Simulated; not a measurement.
# AlFe (Pm-3m): which electronic and magnetic state is lowest

Which start takes AlFe (Pm-3m) lowest in energy?

Computed with an electronic-structure code (DFT PBE, scalar-relativistic, plane waves, PAW, unless a step's input says otherwise).

## (1) The structure to begin with

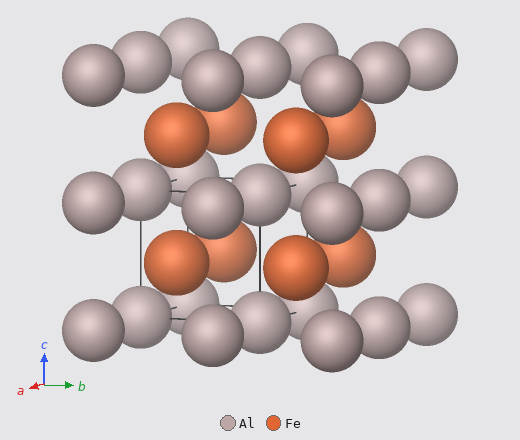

The starting structure, seen slightly off an axis (aluminium light grey, iron orange). 2×2×2 cells are drawn. Atoms on the faces are drawn again on the opposite ones.

As a file:

```
CELL_PARAMETERS angstrom
2.91000 0.00000 0.00000
0.00000 2.91000 0.00000
0.00000 0.00000 2.91000
ATOMIC_POSITIONS crystal
Al 0.00000 0.00000 0.00000
Fe 0.50000 0.50000 0.50000
```

The cell is the deposited one, not relaxed. An earlier run on this cell at PBE gave -5.91 GPa at 12.321 Å³/atom (12×12×12 mesh), metallic, spin moments in the atoms' spheres Fe 0.79 μB. The cell is stretched at this level.

## (2) No spin polarisation

Contents of input.yaml:

```yaml
crystal:
  lattice:
    - [2.9100011415, 0.0, 0.0]
    - [0.0, 2.9100011415, 0.0]
    - [0.0, 0.0, 2.9100011415]
  atoms:
    - { symbol: Al, position: [0.0, 0.0, 0.0] }
    - { symbol: Fe, position: [0.5, 0.5, 0.5] }
basis:
  ecutwfc: 420
  ecutrho_ratio: 4
kpoints:
  mp_grid: { grid: [12, 12, 12] }
hamiltonian:
  xc: pbe
scf:
  occupations: { method: gaussian, width: 0.05 }
output:
  forces: true
  stress: true
  eigenvalues: true
```

On the command line:

```
> dft run input.yaml --threads 4 --pin off --max-ram 9216MiB --backend cpu --events-out ev --progress --plain --runs-dir out
```

Output, cut to the lines that bear on the results:

```text
Warning: RAYON_NUM_THREADS=4 ignored (pool sized by the plan → 4); use --threads N
[...]
Pseudopotentials: kind: paw
Pseudopotential: Al, paw, valence charge 3, recommended cutoff 420 eV (normal), Al.paw
Pseudopotential: Fe, paw, valence charge 16, recommended cutoff 420 eV (normal), Fe.paw
Functional definition: PBE
[...]
Crystal: 2 atoms, lattice volume = 24.642 Å³
Basis set: ecut = 420 eV, 461 PW (Γ), exchange–correlation on 40×40×40 points (8 copies of the dense FFT grid, shifted against one another)
Bands: 14, of which v1, the nominal top of the filled ones, is band 10 counted from 1 (9 counted from 0)
Symmetry: 48 space group operations
Space group: Pm-3m (ITA 221), of the structure as read, at distance tolerance 2.9e-5 Å
k-points: 84 of 1728
[...]
SCF iter   1: F=—  HF=-5018.569582 eV  |F-HF|=—  |Δ(HF+E_count)|=         —  Δρ=3.40e-3  dr2=1.81e-3  ethr=1.77e-3  ⟨swp⟩=4.4  Hψ=5507  notcnv=0
[...]
SCF iter   6: F=-5018.569485 eV  HF=-5018.569485 eV  |F-HF|=3.03e-10  |Δ(HF+E_count)|=   1.82e-9  Δρ=1.85e-6  dr2=4.86e-10  ethr=1.30e-11  ⟨swp⟩=2.5  Hψ=3567  notcnv=0
[...]
SCF converged after 6 iterations
Free energy (F): -5018.569485 eV
[...]
E sigma→0 (E₀):  -5018.567695 eV
Entropy (-TS):   -0.003579 eV (-1.789 meV/atom)
Fermi energy:    13.342458 eV
[...]
--- Forces (eV/Å), atoms counted from 1 ---
  atom   1  Al    -0.00000000    -0.00000000     0.00000000
  atom   2  Fe     0.00000000     0.00000000     0.00000000
[...]
--- Stress (GPa, compression-positive) ---
       -7.110320      -0.000000       0.000000
       -0.000000      -7.110320       0.000000
        0.000000       0.000000      -7.110320
  P = ⅓ Tr σ = -7.1103 GPa (-71.103 kbar)
--- Band table (eV; the first three rows and the last of 84) ---
  k-point 0: bands = ["-72.8047", "-38.8746", "-38.8746", "-38.8746", "3.2430", "11.2647", "11.2647", "13.5036", "13.5036", "13.5036", "19.5904", "19.5904", "19.5904", "22.6022"]
[...]
```

Run time: 0.24 s. Hardware: 4 threads of AMD EPYC 9R45 (Zen 5), shared host; peak memory 0.37 GiB.

This gives: volume 12.321 Å³/atom, pressure -7.11 GPa, metallic.

## (3) Antiferromagnetic, doubled cell, propagation vector (0, 0, 1/2)

Contents of input.yaml:

```yaml
crystal:
  lattice:
    - [2.9100011415, 0.0, 0.0]
    - [0.0, 2.9100011415, 0.0]
    - [0.0, 0.0, 5.820002283]
  atoms:
    - { symbol: Al, position: [0.0, 0.0, 0.0] }
    - { symbol: Fe, position: [0.5, 0.5, 0.25], spin: 2.5 }
    - { symbol: Al, position: [0.0, 0.0, 0.5] }
    - { symbol: Fe, position: [0.5, 0.5, 0.75], spin: -2.5 }
basis:
  ecutwfc: 420
  ecutrho_ratio: 4
kpoints:
  mp_grid: { grid: [12, 12, 6] }
hamiltonian:
  xc: pbe
scf:
  occupations: { method: gaussian, width: 0.05 }
output:
  forces: true
  stress: true
  eigenvalues: true
  populations: true
  write_density: true
  write_potential: true
  elf: true
  volumetric_format: npy
magnetization:
  spin_polarized: true
```

On the command line:

```
> dft run input.yaml --threads 4 --pin off --max-ram 9216MiB --backend cpu --events-out ev --progress --plain --runs-dir out
```

Output:

```text
Warning: RAYON_NUM_THREADS=4 ignored (pool sized by the plan → 4); use --threads N
Engine: dft, x86_64-unknown-linux-gnu
[... 4 set-up lines as earlier in the session ...]
  parameter kappa = 0.804
  parameter beta = 0.06672455060314922
  exchange = pbe_x(kappa = kappa, mu = beta*pi^2/3)
  correlation = pbe_c(beta = beta)
Crystal: 4 atoms, lattice volume = 49.284 Å³
Basis set: ecut = 420 eV, 943 PW (Γ), exchange–correlation on 40×40×80 points (8 copies of the dense FFT grid, shifted against one another)
Bands: 26, of which v1, the nominal top of the filled ones, is band 19 counted from 1 (18 counted from 0)
Symmetry: 16 space group operations
Space group: P4/mmm (ITA 123), of the structure as read, at distance tolerance 3.7e-5 Å
Magnetic group: BNS 123.348 (UNI 1008), of the structure as read, at distance tolerance 3.7e-5 Å
k-points: 112 of 864
Non-local potential: Al, projectors of the file, l = 0: 2, l = 1: 2, l = 2: 1
Non-local potential: Fe, projectors of the file, l = 0: 3, l = 1: 2, l = 2: 3, l = 3: 1
PAW form: soft (Blöchl's): semilocal exchange-correlation on the pseudo side does not see the compensation charge
PAW one-centre angular grid: Al, 110 points (default); XC on 64 Gauss nodes
PAW one-centre angular grid: Fe, 590 points (default); XC on 64 Gauss nodes
Initial density: superposition of atomic densities (chi_scale 0.1, normalization cell)
Starting moments: Σ|m| = 5 μB on 2 of 4 sites
Starting magnetic order: antiferromagnet; a translation exchanges its spin sublattices: spin-degenerate at every k-point
Initial wavefunctions: pseudopotential atomic-orbital guess
Functional: x = pbe(κ = 0.804, μ = 0.2195149727645171), c = pbe(β = 0.06672455060314922)
SCF iter   1: F=—  HF=-10036.427243 eV  |F-HF|=—  |Δ(HF+E_count)|=         —  Δρ=8.79e-2 (↑8.79e-2 ↓8.79e-2)  dr2=2.26e0  dr2_m=2.67e0  M=0.000 μB ∫|m|=2.910 μB  β_m=0.30  ethr=3.10e-3  ⟨swp⟩=5.4  Hψ=12236  notcnv=0  defer=6
Mixer restart at iter 1: flushing history
preconditioner: auto → Kerker (q_TF=auto, 2.613 Å⁻¹)  [metal: Δε(μ)=0.009 eV  Ē_g=6.401 eV  σ=0.050 eV  W_gap=0.10  n_scr=16 (ndim 8)  ℏωp=24.8 eV  f_vac=0.000  D(μ)=4.28/eV (n_scr^D=54)]
spin=Collinear: Kerker preconditioning applied to the charge; magnetization (m = ρ↑ − ρ↓) channel mixes plain (no charge-response kernel on spin).
SCF iter   2: F=—  HF=-10035.358805 eV  |F-HF|=—  |Δ(HF+E_count)|=    1.07e0  Δρ=4.69e-2 (↑4.69e-2 ↓4.69e-2)  dr2=3.26e-1  dr2_m=9.13e-1  M=0.000 μB ∫|m|=3.104 μB  β_m=0.43  ethr=3.10e-3  ⟨swp⟩=2.4  Hψ=5256  notcnv=0  defer=204
SCF iter   3: F=—  HF=-10036.613376 eV  |F-HF|=—  |Δ(HF+E_count)|=    1.25e0  Δρ=3.55e-2 (↑3.55e-2 ↓3.55e-2)  dr2=2.35e-1  dr2_m=5.30e-1  M=0.000 μB ∫|m|=2.786 μB  β_m=0.47  ethr=8.58e-4  ⟨swp⟩=2.6  Hψ=4687  notcnv=0  defer=207
SCF iter   4: F=—  HF=-10037.203940 eV  |F-HF|=—  |Δ(HF+E_count)|=   5.91e-1  Δρ=2.39e-2 (↑2.39e-2 ↓2.39e-2)  dr2=1.44e-1  dr2_m=2.38e-1  M=0.000 μB ∫|m|=2.130 μB  β_m=0.50  ethr=6.18e-4  ⟨swp⟩=2.5  Hψ=5572  notcnv=0  defer=194
SCF iter   5: F=—  HF=-10037.026536 eV  |F-HF|=—  |Δ(HF+E_count)|=   1.77e-1  Δρ=1.71e-2 (↑1.71e-2 ↓1.71e-2)  dr2=4.27e-1  dr2_m=5.48e-3  M=0.000 μB ∫|m|=1.421 μB  β_m=0.66  ethr=3.79e-4  ⟨swp⟩=3.1  Hψ=6076  notcnv=0  defer=194
SCF iter   6: F=—  HF=-10037.159860 eV  |F-HF|=—  |Δ(HF+E_count)|=   1.33e-1  Δρ=7.71e-3 (↑7.71e-3 ↓7.71e-3)  dr2=5.60e-2  dr2_m=9.09e-3  M=0.000 μB ∫|m|=1.611 μB  β_m=0.83  ethr=3.79e-4  ⟨swp⟩=2.6  Hψ=5293  notcnv=0  defer=215
SCF iter   7: F=—  HF=-10037.177039 eV  |F-HF|=—  |Δ(HF+E_count)|=   1.72e-2  Δρ=3.86e-3 (↑3.86e-3 ↓3.86e-3)  dr2=2.70e-3  dr2_m=5.93e-3  M=0.000 μB ∫|m|=1.620 μB  β_m=0.92  ethr=1.47e-4  ⟨swp⟩=2.1  Hψ=4360  notcnv=0  defer=215
SCF iter   8: F=—  HF=-10037.177522 eV  |F-HF|=—  |Δ(HF+E_count)|=   4.83e-4  Δρ=2.06e-3 (↑2.06e-3 ↓2.06e-3)  dr2=6.27e-5  dr2_m=1.87e-3  M=0.000 μB ∫|m|=1.592 μB  β_m=0.96  ethr=7.11e-6  ⟨swp⟩=2.1  Hψ=4684  notcnv=0  defer=215
SCF iter   9: F=—  HF=-10037.177476 eV  |F-HF|=—  |Δ(HF+E_count)|=   4.61e-5  Δρ=5.38e-4 (↑5.38e-4 ↓5.38e-4)  dr2=5.74e-5  dr2_m=1.15e-4  M=0.000 μB ∫|m|=1.559 μB  β_m=0.98  ethr=1.65e-7  ⟨swp⟩=2.0  Hψ=4963  notcnv=0  defer=215
[... 2 lines left out ...]
SCF iter  12: F=—  HF=-10037.177528 eV  |F-HF|=—  |Δ(HF+E_count)|=   5.28e-8  Δρ=3.69e-6 (↑3.69e-6 ↓3.69e-6)  dr2=1.95e-8  dr2_m=3.14e-10  M=0.000 μB ∫|m|=1.548 μB  β_m=0.91  ethr=7.19e-10  ⟨swp⟩=2.0  Hψ=4069  notcnv=0  defer=215
SCF iter  13: F=-10037.177528 eV  HF=-10037.177528 eV  |F-HF|=4.83e-9  |Δ(HF+E_count)|=   2.78e-9  Δρ=1.78e-6 (↑1.78e-6 ↓1.78e-6)  dr2=5.04e-9  dr2_m=2.12e-11  M=0.000 μB ∫|m|=1.548 μB  ethr=5.13e-11  ⟨swp⟩=9.9  Hψ=17522  notcnv=0
SCF 1 converged in 13 iterations: F = -10037.177528 eV  dr2 = 5.04e-9
Initial density: read from a saved state, or passed on in memory by an earlier SCF of this step, an earlier step, the calling program or the single point that the run made first
Starting moments: Σ|m| = 5 μB on 2 of 4 sites; this step starts from the density that it was given
Initial wavefunctions: those read from a saved state, or passed on in memory by an earlier step or the calling program
the translation (0, 0, 0.5) carries every atom to within crystal.symmetry.tolerance of an atom of its element with the starting moment reversed, but both spin channels are solved: the run starts from a saved state that isn't shown to keep it, or this solve from the single point that its walk made first
iter 1 solved again at ethr=1.33e-11 eV; its pass at ethr=2.63e-6 eV (dr2=5.04e-9 eV) is discarded
SCF iter   1: F=—  HF=-10037.177528 eV  |F-HF|=—  |Δ(HF+E_count)|=         —  Δρ=1.78e-6 (↑1.78e-6 ↓1.78e-6)  dr2=5.04e-9  dr2_m=2.12e-11  M=0.000 μB ∫|m|=1.548 μB  ethr=1.33e-11  ⟨swp⟩=1.0  Hψ=29016  notcnv=0
preconditioner: auto → Kerker (q_TF=auto, 2.613 Å⁻¹)  [metal: Δε(μ)=0.016 eV  Ē_g=6.358 eV  σ=0.050 eV  W_gap=0.18  n_scr=16 (ndim 8)  ℏωp=24.8 eV  f_vac=0.000  D(μ)=4.84/eV (n_scr^D=54)]
spin=Collinear: Kerker preconditioning applied to the charge; magnetization (m = ρ↑ − ρ↓) channel mixes plain (no charge-response kernel on spin).
SCF iter   2: F=—  HF=-10037.211445 eV  |F-HF|=—  |Δ(HF+E_count)|=   3.39e-2  Δρ=6.93e-3 (↑2.07e-3 ↓6.93e-3)  dr2=9.44e-3  dr2_m=8.89e-3  M=-1.434 μB ∫|m|=1.607 μB  ethr=2.63e-6  ⟨swp⟩=1.0  Hψ=29396  notcnv=0
SCF iter   3: F=—  HF=-10037.215198 eV  |F-HF|=—  |Δ(HF+E_count)|=   3.75e-3  Δρ=8.64e-4 (↑8.64e-4 ↓4.83e-4)  dr2=1.54e-3  dr2_m=3.83e-5  M=-1.502 μB ∫|m|=1.732 μB  ethr=2.63e-6  ⟨swp⟩=1.0  Hψ=17040  notcnv=0
SCF iter   4: F=—  HF=-10037.215172 eV  |F-HF|=—  |Δ(HF+E_count)|=   2.55e-5  Δρ=2.64e-4 (↑2.64e-4 ↓3.17e-5)  dr2=7.63e-5  dr2_m=6.74e-6  M=-1.505 μB ∫|m|=1.738 μB  ethr=2.63e-6  ⟨swp⟩=1.0  Hψ=12545  notcnv=0
this SCF's setup event announced max_iter 4: a cap that the engine derives, which gives way to 187 iterations because this look along open shells stands lower than the state that it set out from. From here on the SCF can send more iterations than it announced.
SCF iter   5: F=—  HF=-10037.215171 eV  |F-HF|=—  |Δ(HF+E_count)|=   1.59e-6  Δρ=4.95e-5 (↑4.95e-5 ↓3.86e-5)  dr2=4.46e-6  dr2_m=4.79e-8  M=-1.505 μB ∫|m|=1.738 μB  ethr=2.47e-7  ⟨swp⟩=1.0  Hψ=12544  notcnv=0
SCF iter   6: F=-10037.215171 eV  HF=-10037.215171 eV  |F-HF|=1.03e-8  |Δ(HF+E_count)|=   2.05e-7  Δρ=3.19e-6 (↑1.40e-6 ↓3.19e-6)  dr2=1.17e-8  dr2_m=1.32e-9  M=-1.505 μB ∫|m|=1.738 μB  ethr=2.63e-10  ⟨swp⟩=1.9  Hψ=13226  notcnv=0
SCF iter   7: F=-10037.215171 eV  HF=-10037.215171 eV  |F-HF|=1.05e-8  |Δ(HF+E_count)|=  1.47e-10  Δρ=3.23e-6 (↑1.41e-6 ↓3.23e-6)  dr2=1.18e-8  dr2_m=1.36e-9  M=-1.505 μB ∫|m|=1.738 μB  ethr=3.07e-11  ⟨swp⟩=1.0  Hψ=16889  notcnv=0
SCF 2 converged in 7 iterations: F = -10037.215171 eV  dr2 = 1.18e-8
WARN: an SCF from ferromagnetic starting moments (0.00, -2.50, 0.00, -2.50 Bohr magnetons, atom by atom) was not made, by what the run has read of turns of its moments that order reads lower: the deck asks for what bars it, or types moments that do (magnetization.spin_polarized, in the input reference, names some of the keys), or the run goes by scf.lower_state_search: light, the default, which as a rule tries one only behind a close that has lost an order of both signs, or on which an open d or half-filled 4f shell of a PAW file has lost a moment that was set nearer to Hund's than to what is left; or, under a Hubbard U, one that names an f shell that the input leaves bare beside given moments, or a larger moment for a shell of low spin that is given one. standard, with a start from the atoms, tries one behind each close (in a relaxation, ahead of its steps or at their end). To set out from that order, type those moments (crystal.atoms[].spin; where shells were raised to Hund's moment, beside crystal.symmetry.detect: false) under scf.lower_state_search: light. The bands of the close that named these starting moments, or of the one ahead of a search that led to it (under cold or Methfessel-Paxton smearing those of the Gaussian ahead of it) read a cost of -20.52 meV for the turn to them, carried on from a small turn (-20.52 by the pairs of d shells alone)
SCF converged after 13 iterations
Magnetization: 0.0000 μB (19.0000 up, 19.0000 down)
Absolute magnetization: 1.5493 μB (∫|ρ↑−ρ↓|, with the PAW one-centre terms)
Spin contamination: 0.4582 ħ² per cell (⟨S²⟩ above its minimum at these occupations)
Per-site moments (μB) at R_I (Å): [(1.1003510407688565e-17, 1.039555651852045), (0.7073909662325177, 1.039555651852045), (-1.5346946714684307e-17, 1.039555651852045), (-0.7073909662325177, 1.039555651852045)]
Free energy (F): -10037.177528 eV
Harris-Foulkes:  -10037.177528 eV  (|F-HF|=4.83e-9)
Internal energy: -10037.171477 eV  (E = F + TS)
E sigma→0 (E₀):  -10037.174502 eV
Entropy (-TS):   -0.006051 eV (-1.513 meV/atom)
Fermi energy:    13.487996 eV
--- Per-component energies (eV) ---
  E_band       = -516.030520
  E_kinetic    = 760.087265
  E_local      = -5568.741013  (includes V_loc(G=0)·N_el)
  E_nonlocal   = 453.424069
  E_hartree    = 2405.255128
  E_xc         = -318.560383
  E_vxc        = -365.906127  (∫ρ·V_xc dr)
  E_paw        = -3667.117512  (= ΣΔE_a)
  E_vpaw       = -605.413420  (= ΣTr[D̂ρ^β])
  E_aug_tail   = 0.001566  (compensation charges beyond the density's cutoff)
  E_ewald      = -4101.520595
  E_smearing   = -0.006051  (= −TS)
  E_closure    = -0.000000  (closes the sum)
  Σ components = -10037.177528   (vs F -10037.177528, Δ=0.00e0)
--- Forces (eV/Å), atoms counted from 1 ---
  atom   1  Al    -0.00000000     0.00000000    -0.00000000
  atom   2  Fe     0.00000000     0.00000000     0.00000000
  atom   3  Al    -0.00000000     0.00000000     0.00000000
  atom   4  Fe     0.00000000     0.00000000     0.00000000
  max |Σ_I F_I| component: 7.49e-29 eV/Å
--- Stress (GPa, compression-positive) ---
       -6.494040       0.000000       0.000000
        0.000000      -6.494040       0.000000
        0.000000       0.000000      -5.194328
  P = ⅓ Tr σ = -6.0608 GPa (-60.608 kbar)
--- Band table (eV; the first three rows and the last of 224) ---
  k-point 0 ↑: bands = ["-73.1979", "-72.4081", "-39.3193", "-39.2446", "-39.2446", "-38.5332", "-38.4775", "-38.4775", "3.2440", "7.3031", "7.6097", "11.2110", "11.2310", "11.9609", "12.4156", "12.4156", "13.1952", "13.6156", "13.6156", "13.9643", "14.5588", "19.5918", "19.5918", "19.5922", "21.9609", "22.6043"]
  k-point 1 ↑: bands = ["-73.1979", "-72.4081", "-39.3191", "-39.2446", "-39.2446", "-38.5335", "-38.4775", "-38.4775", "3.3712", "6.2508", "8.7315", "11.2152", "11.2415", "11.9224", "12.4547", "12.4547", "13.1963", "13.5502", "13.5502", "13.9630", "14.6149", "18.5732", "19.7794", "19.7794", "22.0143", "22.5750"]
  k-point 2 ↑: bands = ["-73.1979", "-72.4081", "-39.3186", "-39.2446", "-39.2446", "-38.5340", "-38.4776", "-38.4776", "3.7495", "5.2126", "9.8932", "11.1135", "11.3154", "11.8326", "12.5482", "12.5482", "13.1985", "13.4057", "13.4057", "13.9603", "14.8820", "16.9611", "20.3076", "20.3076", "22.1051", "22.1051"]
  k-point 111 ↓: bands = ["-73.1903", "-72.4003", "-39.3088", "-39.2909", "-39.2909", "-38.5259", "-38.5259", "-38.5241", "9.2695", "9.5250", "10.4344", "10.4344", "10.7475", "10.7475", "12.1348", "12.5314", "13.9035", "14.1801", "14.1801", "14.4891", "14.5045", "14.5045", "16.5368", "16.8074", "17.3208", "17.7221"]
--- Löwdin populations: 4 sites ---
  site symbol       q [e]    m [muB]
     0     Al      3.1658    -0.0000
     1     Fe     15.6779     0.7324
     2     Al      3.1658    -0.0000
     3     Fe     15.6779    -0.7324
  spilling = 0.008229 (of n_electrons = 38.000000)
```

Caution: the run may have ended on a state that is not the lowest.

It took 8.2 s on 4 threads of AMD EPYC 9R45 (Zen 5), shared host; peak memory 1 GiB.

This gives: volume 12.321 Å³/atom, pressure -6.06 GPa, metallic, spin moments in the atoms' spheres Fe 0.71, -0.71 μB.

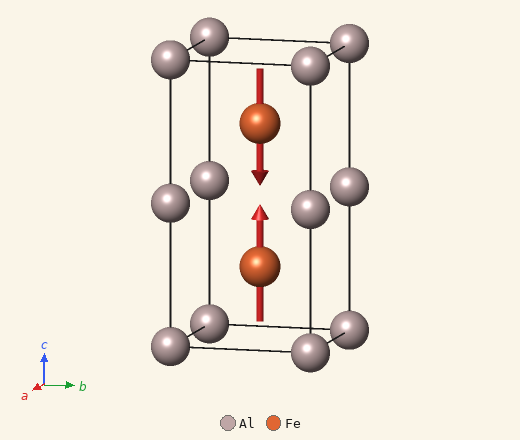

Spin moments on the atoms; the longest arrow is 0.71 μB, and the direction is arbitrary without spin–orbit coupling.

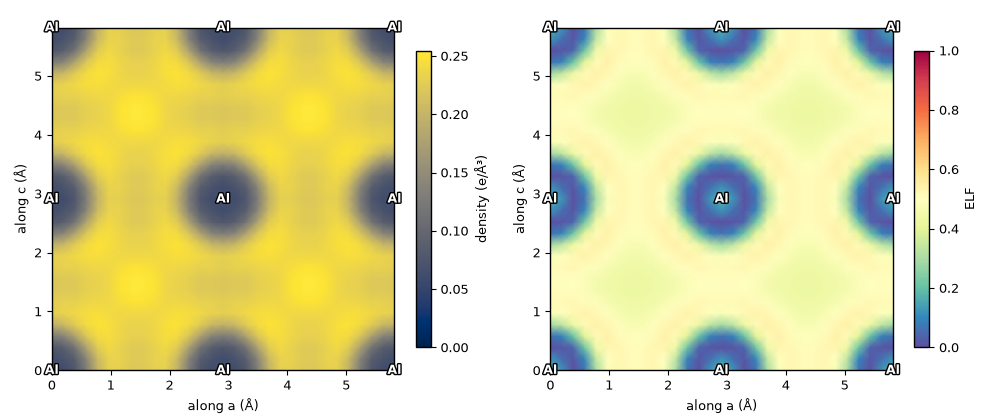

Density (left) and ELF (right) in a lattice plane of the grid's cell (edges 2.91 and 5.82 Å, at 0.000 of the third edge), which holds Al. Only atoms in the plane are labelled. Both are smooth fields of the valence electrons: close to the nuclei they are not physical.

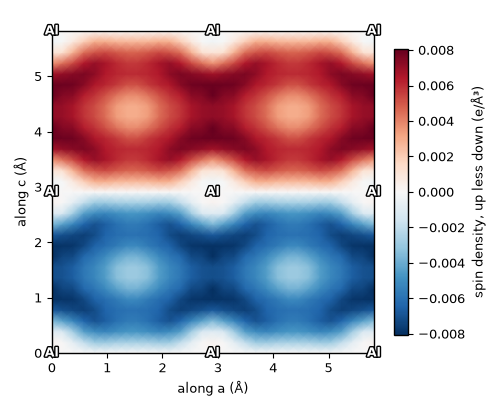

Spin density in a lattice plane of the grid's cell (edges 2.91 and 5.82 Å, at 0.000 of the third edge), which holds Al.

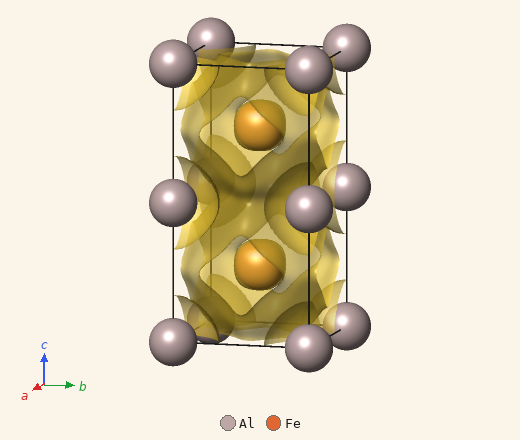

Surface of ELF = 0.48, drawn in one cell.

The highest ELF values outside the cores: 0.54 in the shell around Al, 1.1 Å from Al.

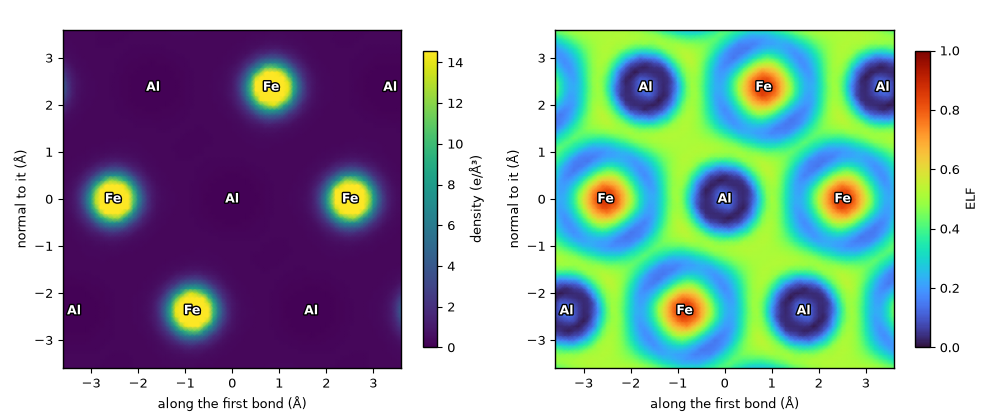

Density and ELF in the plane through atom 1 (Al) and two of its nearest Fe neighbours; the density scale stops at 14.58 e/Å³.

(Part 1 of 2 ends here.)
